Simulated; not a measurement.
# Neighbours in YC₂, shell by shell

YC₂ in the tetragonal space group I4/mmm; a = 3.626 Å and c = 6.153 Å. Cell and atoms were relaxed with PBEsol.

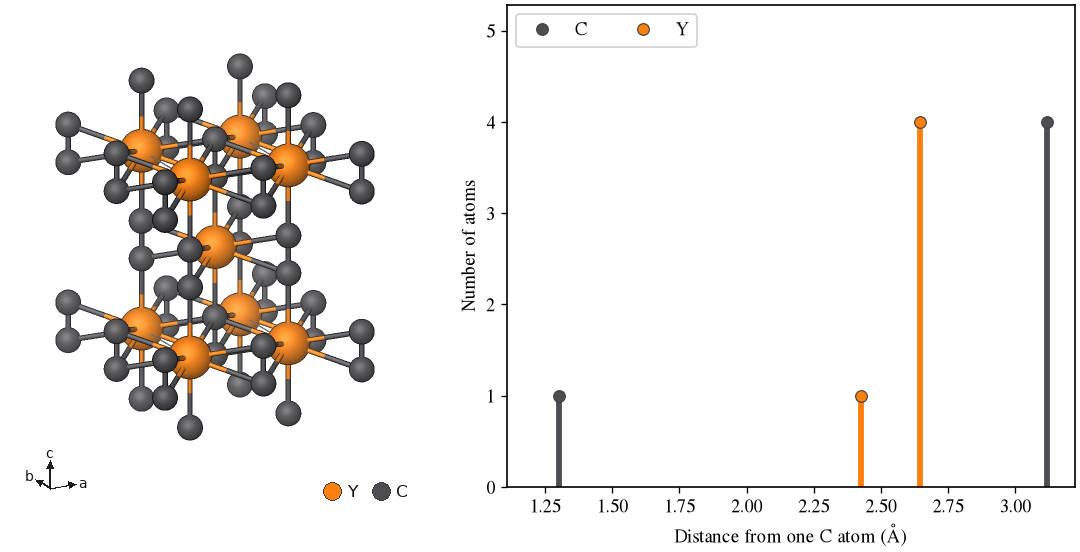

Counting outward from one C, the atoms come in shells: 1 C at 1.30 Å, 1 Y at 2.43 Å, 4 Y at 2.65 Å and 4 C at 3.12 Å. These are the distances at which a pair distribution function of the crystal peaks. The nearest atoms are C themselves.

```
distance (Å)  element  atoms
       1.302        C      1
       2.425        Y      1
       2.645        Y      4
       3.118        C      4
```

Cost of the run (cell relaxation, PBEsol, YC2, 3 atoms, k-mesh 14×14×14, cutoff 1115.7 eV): 45 s of wall time on 4 threads of Arm Neoverse V1, shared host.
